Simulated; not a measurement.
# Relaxation around Nb on the Si site in SiO₂

Nb on the Si site in SiO₂, a crystal with space group P3₁21: charge state −1, in a supercell of 72 atoms. The atoms were relaxed with r²SCAN.

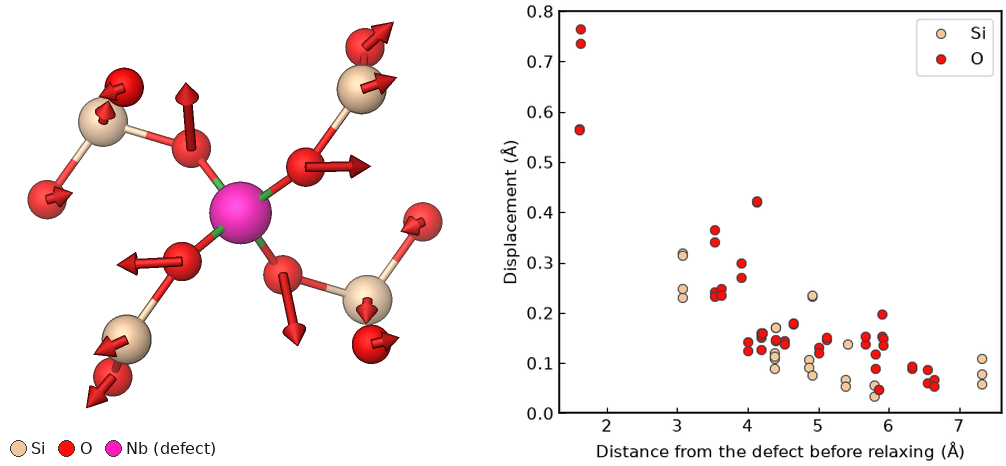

Left: the surroundings of the defect before relaxing, with arrows 2 times as long as the displacements. Right: how far each other atom moves.

The nearest neighbours of the Nb atom are four O. Their distance from it grows from 1.61 to 1.94 Å on average. Most of their motion is sideways. Nb itself leaves the site's centre by 0.13 Å. The largest displacement of another atom is 0.76 Å; beyond 4.9 Å, half the shortest distance between a defect and its periodic image, no atom moves by more than 0.24 Å.

The run (relaxation of atoms, r2SCAN, NbSi23O48, 72 atoms, charge -1, k-mesh 1×1×1, cutoff 500 eV) took 2.1 min on 4 threads of Intel Xeon 6975P-C (Granite Rapids), shared host.
